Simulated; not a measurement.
# V_Al in AlN (F-43m), charge 0, part 2 of 3

Wanted: the geometry of V_Al at charge 0 in AlN (F-43m), and the states that it brings. We take a cell of 54 host atoms with 1 Al taken out.

Plane-wave PAW DFT, r2SCAN; relaxation and single points of a defect supercell.

So far: Set-up; Relaxation, r2SCAN.

**2. Relaxation, r2SCAN (continued)**

Level of this step: plane-wave PAW DFT, r2SCAN; relaxation of all atoms of a defect supercell; PAW set soft_1.

The steps of the relaxation:

```
step  energy less that of the first step (eV)  largest force component (eV/Å)
   1                                   0.0000                          2.2129
   2                                  -1.8591                          1.0119
   3                                  -2.3349                          0.0957
   4                                  -2.3378                          0.0194
   5                                  -2.3378                          0.0194
```

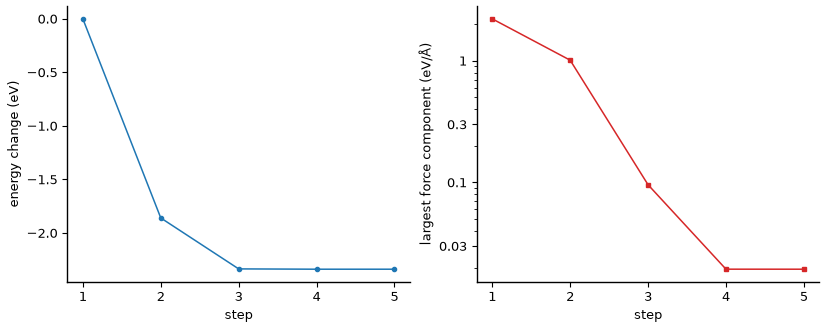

Energy and largest force along the relaxation.

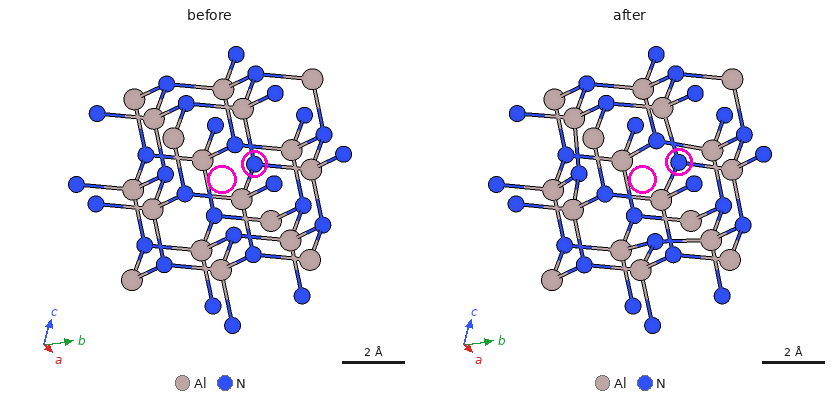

Before and after: the atoms that start within 5 Å of the centre. N35, which moves most, is ringed if it is among them. A ring with no atom in it marks the empty centre.

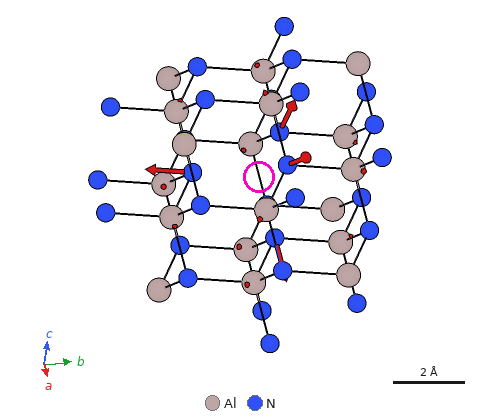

Displacements in the relaxation from the typed sites near the centre, exaggerated, the mean shift taken out; the longest in the cell stands for 0.24 Å. A ring marks the centre wherever it is empty.

The atoms that moved most (Å, from the sites as typed, ahead of the random displacement, the mean shift of all atoms taken out):

```csv
atom,dx,dy,dz,length
N35,0.139,0.140,0.141,0.242
N34,-0.125,-0.124,0.126,0.217
N30,-0.124,0.125,-0.123,0.215
N18,0.126,-0.123,-0.122,0.214
Al52,-0.029,0.013,0.013,0.034
Al31,0.011,0.011,-0.029,0.033
Al23,0.011,-0.028,0.011,0.033
Al33,-0.008,-0.008,-0.022,0.025
```

The largest force component ends at 0.0194 eV/Å, within the tolerance of 0.02 eV/Å. The energy fell by 2.34 eV, counted from the randomly displaced start.

Neighbours of the ideal centre at the end:

```
atom  distance (Å)
 N18         2.098
 N34         2.107
 N30         2.111
 N35         2.140
 Al5         3.091
Al17         3.092
Al13         3.093
Al21         3.095
Al33         3.098
Al29         3.101
Al25         3.102
Al50         3.104
Al46         3.106
Al23         3.106
Al31         3.110
Al52         3.116
```

**3. Levels and charges at this geometry**

The relaxed structure is kept and the sampling changed to a 2×2×2 shifted mesh. This run also reports how far each state near the gap is spread, and the spin density at the nuclei.

The sampling is now a 2×2×2 shifted mesh.

q0_M3.point/input.yaml reads:

```yaml
crystal:
  checkpoint: "../q0_M3.relax.run"
  host: checkpoint
basis:
  ecutwfc: 500
  xc_grid: 2
hamiltonian:
  xc: r2scan
  pseudopotentials: { kind: paw, paw: { folder: soft_1 } }
kpoints:
  mp_grid: { grid: [2, 2, 2], shift: [0.5, 0.5, 0.5] }
magnetization:
  spin_polarized: true
  initial_magnetization: 3
  spin_locking: { lock_magnetization: hard }
scf:
  occupations: { method: fermi_dirac, width: 0.01 }
  max_iter: 100
output:
  forces: true
  eigenvalues: true
  charged_corrections:
    epsilon: 4.64
    static_epsilon: 8.51
    defect_position: [0.333333, 0.666667, 0.666667]
  eigenstates: { localisation: true }
  populations: true
  efg: {}
checkpoint:
  read: "../q0_M3.relax.run"
  write: "../q0_M3.point.run"
  compress: false
  write_wavefunctions: false
  write_every: 100000
```

The run is started by

```console
$ dft run input.yaml --threads 4 --pin off --max-ram 7536MiB --backend cpu --events-out ev --progress --plain --runs-dir out
```

Numbers of over 12 decimals in the logs are rounded to 6 here.

The program printed:

```text
[...]
crystal.checkpoint: the structure is that of <dir>, a `relax` run, at its step 5: its result, under r2scan at a charge of 0 e; 53 atoms read, 0 with a starting moment; crystal.structure_sha256 for this input is
[...]
Crystal: 53 atoms, lattice volume = 563.102 Å³
Basis set: ecut = 500 eV, 14331 PW (Γ), exchange–correlation on 144×144×144 points (8 copies of the dense FFT grid, shifted against one another)
Bands: 161, of which v1, the nominal top of the filled ones, is band 107 counted from 1 (106 counted from 0)
Symmetry: 1 space group operations
[...]
k-points: 4 of 8 (time reversal used)
[...]
Stability of the state it starts from, as read at its close in the collinear treatment: not read, because the mixer in use, unlike msr1, does not test its closes by its own steps (another_mixer); its run was given moments
Starting moments: Σ|m| = 3 μB on 53 of 53 sites; this step starts from the density that it was given
[...]
SCF iter  11: F=-24518.027857 eV  HF=-24518.027857 eV  |F-HF|=1.79e-8  |Δ(HF+E_count)|=   3.53e-8  Δρ=2.46e-6 (↑1.33e-6 ↓2.46e-6)  dr2=7.22e-8  dr2_τ=7.75e-10  dr2_m=3.87e-9  M=3.000 μB ∫|m|=3.321 μB  ethr=4.69e-11  ⟨swp⟩=12.0  Hψ=5665  notcnv=0
SCF 1 converged in 11 iterations: F = -24518.027857 eV  dr2 = 7.22e-8
[...]
this state was not tested for a lower state beside it, because the mixer in use, unlike msr1, does not test its closes by its own steps (another_mixer; see scf.mixing.algorithm and scf.lower_state_search)
SCF converged after 11 iterations
Magnetization: 3.0000 μB (108.0000 up, 105.0000 down)
Absolute magnetization: 3.3265 μB (∫|ρ↑−ρ↓|, with the PAW one-centre terms)
[...]
Per-site moments (μB) at R_I (Å): [(1.3138796725476477e-5, 0.779956), (-0.000217332, 0.780147), (8.084000793175388e-6, 0.780182), [... 50 left out ...]
Free energy (F): -24518.027857 eV
[...]
Internal energy: -24518.027857 eV  (E = F + TS)
E sigma→0 (E₀):  -24518.027857 eV
Fermi energy:    7.298513 (↑ 8.602664, ↓ 7.298513) eV
[...]
--- Forces (eV/Å), atoms counted from 1 ---
  atom   1  Al     0.02789787     0.03967748     0.04098711
  atom   2  N     -0.03535967    -0.03859593    -0.04016420
  [... 2 atoms left out ...]
  atom   5  Al     0.11743685    -0.02248735     0.02589848
  [... 7 atoms left out ...]
  atom  13  Al     0.12750733     0.02766994    -0.02524575
  [... 3 atoms left out ...]
  atom  17  Al    -0.02194712     0.00314719     0.00699999
  atom  18  N     -0.10393731     0.02453763     0.02067607
  [... 2 atoms left out ...]
  atom  21  Al     0.01635131    -0.02600705     0.12203360
  [... 7 atoms left out ...]
  atom  29  Al     0.00950170    -0.03104818     0.01524434
  atom  30  N      0.03220239    -0.10054608     0.01702850
  [... 2 atoms left out ...]
  atom  33  Al     0.01017436     0.01005492    -0.00507710
  atom  34  N      0.02463899     0.02587054    -0.10698338
  atom  35  N     -0.12922449    -0.12789841    -0.14014925
  [... 18 atoms left out ...]
  max |Σ_I F_I| component: 2.09e-2 eV/Å
--- PAW observables at the nuclei: V_zz in 10²¹ V/m², potentials from the cell's mean, atoms counted from 1 ---
  [... 8 lines on atoms farther from the defect left out ...]
  atom   5  Al V_zz =    -0.850902   η = 0.8732   by run symmetry: allowed
            electrostatic potential = -1230.611899 V   contact ρ = 10108.296593 e/Å³   contact ρ_s (e/Å³): all electrons -0.137366, valence -0.134017
  [... 14 lines on atoms farther from the defect left out ...]
  atom  13  Al V_zz =    -0.859103   η = 0.8704   by run symmetry: allowed
[...]
atom  17  Al V_zz =    +0.789571   η = 0.9797   by run symmetry: allowed
[...]
atom  18  N  V_zz =    +7.804456   η = 0.0024   by run symmetry: allowed
[...]
atom  21  Al V_zz =    -0.854078   η = 0.9030   by run symmetry: allowed
[...]
atom  29  Al V_zz =    -0.770323   η = 0.9969   by run symmetry: allowed
[...]
atom  30  N  V_zz =    +7.810752   η = 0.0023   by run symmetry: allowed
[...]
atom  33  Al V_zz =    +0.796738   η = 0.9373   by run symmetry: allowed
[...]
atom  34  N  V_zz =    +7.847568   η = 0.0025   by run symmetry: allowed
[...]
atom  35  N  V_zz =    +7.698215   η = 0.0011   by run symmetry: allowed
[...]
--- Band table (eV; the first three rows and the last of 8) ---
[...]
[... further k-points left out ...]
--- Löwdin populations: 53 sites ---
  site symbol       q [e]    m [muB]
     0     Al      1.8823     0.0002
     1      N      6.0463    -0.0002
  [... 2 atoms left out ...]
     4     Al      1.8819    -0.0185
  [... 7 atoms left out ...]
    12     Al      1.8819    -0.0185
  [... 3 atoms left out ...]
    16     Al      1.8823    -0.0194
    17      N      5.8101     0.7054
  [... 2 atoms left out ...]
    20     Al      1.8818    -0.0186
  [... 7 atoms left out ...]
    28     Al      1.8825    -0.0194
    29      N      5.8097     0.7061
  [... 2 atoms left out ...]
    32     Al      1.8823    -0.0194
    33      N      5.8081     0.7095
    34      N      5.8096     0.7094
  [... 18 atoms left out ...]
  spilling = 0.008022 (of n_electrons = 213.000000)
```

Run time: 1.7 min. Hardware: 4 threads of Arm Neoverse V2, shared host; peak memory 2.9 GiB.

Under r2SCAN at a 2×2×2 shifted mesh the largest force component on this structure is 0.14 eV/Å, so it isn't at rest in these settings.

States next to the filling edge at the first k-point, on the run's own zero (eigenstates.tsv). The participation number counts the atoms that a state is spread over, of 53; bands count from 0.

| spin | band | energy (eV) | occupation | participation | largest share on | share |
| --- | --- | --- | --- | --- | --- | --- |
| down | 99 | 6.033 | 1.00 | 21.7 | N20 | 0.09 |
| down | 100 | 6.079 | 1.00 | 25.2 | N24 | 0.08 |
| down | 101 | 6.080 | 1.00 | 25.3 | N35 | 0.08 |
| down | 102 | 6.218 | 1.00 | 31.3 | N35 | 0.05 |
| down | 103 | 6.219 | 1.00 | 31.3 | N35 | 0.05 |
| down | 104 | 6.441 | 1.00 | 7.5 | N18 | 0.19 |
| down | 105 | 8.141 | 0.00 | 2.8 | N35 | 0.58 |
| down | 106 | 8.336 | 0.00 | 3.7 | N18 | 0.39 |
| down | 107 | 8.343 | 0.00 | 3.6 | N34 | 0.49 |
| down | 108 | 11.566 | 0.00 | 47.2 | Al36 | 0.03 |
| down | 109 | 11.649 | 0.00 | 47.2 | Al9 | 0.03 |
| up | 102 | 5.963 | 1.00 | 27.0 | N32 | 0.06 |
| up | 103 | 6.065 | 1.00 | 6.0 | N35 | 0.37 |
| up | 104 | 6.093 | 1.00 | 25.4 | N30 | 0.08 |
| up | 105 | 6.094 | 1.00 | 25.3 | N18 | 0.10 |
| up | 106 | 6.317 | 1.00 | 14.1 | N34 | 0.17 |
| up | 107 | 6.317 | 1.00 | 14.0 | N18 | 0.18 |
| up | 108 | 11.527 | 0.00 | 47.5 | Al36 | 0.03 |
| up | 109 | 11.636 | 0.00 | 47.1 | Al9 | 0.03 |
| up | 110 | 11.637 | 0.00 | 47.1 | Al9 | 0.03 |
| up | 111 | 11.751 | 0.00 | 51.1 | N2 | 0.03 |
| up | 112 | 12.356 | 0.00 | 45.1 | Al27 | 0.04 |

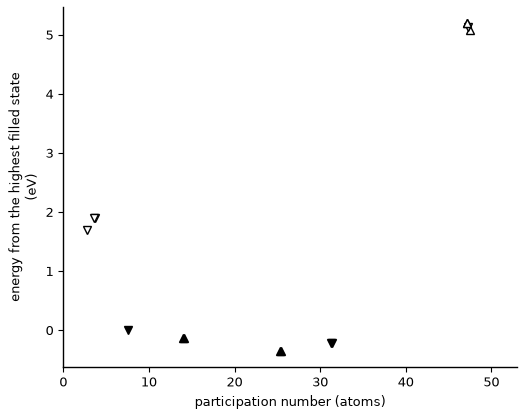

States next to the filling edge at the first k-point: energy against spread. Filled marks are occupied, open marks empty; triangles up and down are the spins.

Under r2SCAN at the first k-point of a 2×2×2 shifted mesh, the highest filled state is spin down, spread over 8 of 53 atoms, and the lowest empty one, 1.70 eV above it, is spin down, spread over 3 of 53 atoms.

Löwdin populations of the atoms near the centre, and their excess over far atoms of the same element, which can also hold differences between inequivalent host sites (the log counts sites from 0):

| atom | distance from the centre (Å) | electrons | excess |
| --- | --- | --- | --- |
| N18 | 2.10 | 5.810 | -0.231 |
| N34 | 2.11 | 5.808 | -0.233 |
| N30 | 2.11 | 5.810 | -0.232 |
| N35 | 2.14 | 5.810 | -0.232 |
| Al5 | 3.09 | 1.882 | -0.003 |
| Al17 | 3.09 | 1.882 | -0.002 |
| Al13 | 3.09 | 1.882 | -0.002 |
| Al21 | 3.09 | 1.882 | -0.003 |

The largest moments in the atoms' spheres: N35 0.48, N34 0.48, N30 0.47, N18 0.47, N53 0.06, N32 0.06 μB.

Isotropic hyperfine couplings from the contact spin densities (Fermi contact term with core polarisation, no dipolar part), the largest:

```
atom  isotope  distance from the centre (Å)  contact spin density (e/Å³)  A (MHz)
 N30      14N                          2.11                        0.789     12.6
 N34      14N                          2.11                        0.788     12.6
 N18      14N                          2.10                        0.788     12.6
 N35      14N                          2.14                        0.779     12.4
Al23     27Al                          3.11                       -0.144     -8.3
Al52     27Al                          3.12                       -0.144     -8.3
Al31     27Al                          3.11                       -0.144     -8.3
Al33     27Al                          3.10                       -0.141     -8.1
Al17     27Al                          3.09                       -0.141     -8.1
Al29     27Al                          3.10                       -0.141     -8.1
```

(Continued in part 3 of 3.)

[Logs are printed without paths, hosts, clocks, repeated set-up lines and the standing remarks that a program may print on its own settings, such as how far it seeks lower states.]

[Hosts, paths, dates, database ids (printed as entryN), source tags and the programs' standing remarks are cut or masked in the printed files.]

[A defect's name tells the site on which it was built; relaxed atoms can leave that site.]

[For some hosts the program warned that the k-mesh of the response run may be too coarse for force constants and the static dielectric constant; such warnings are not shown here.]
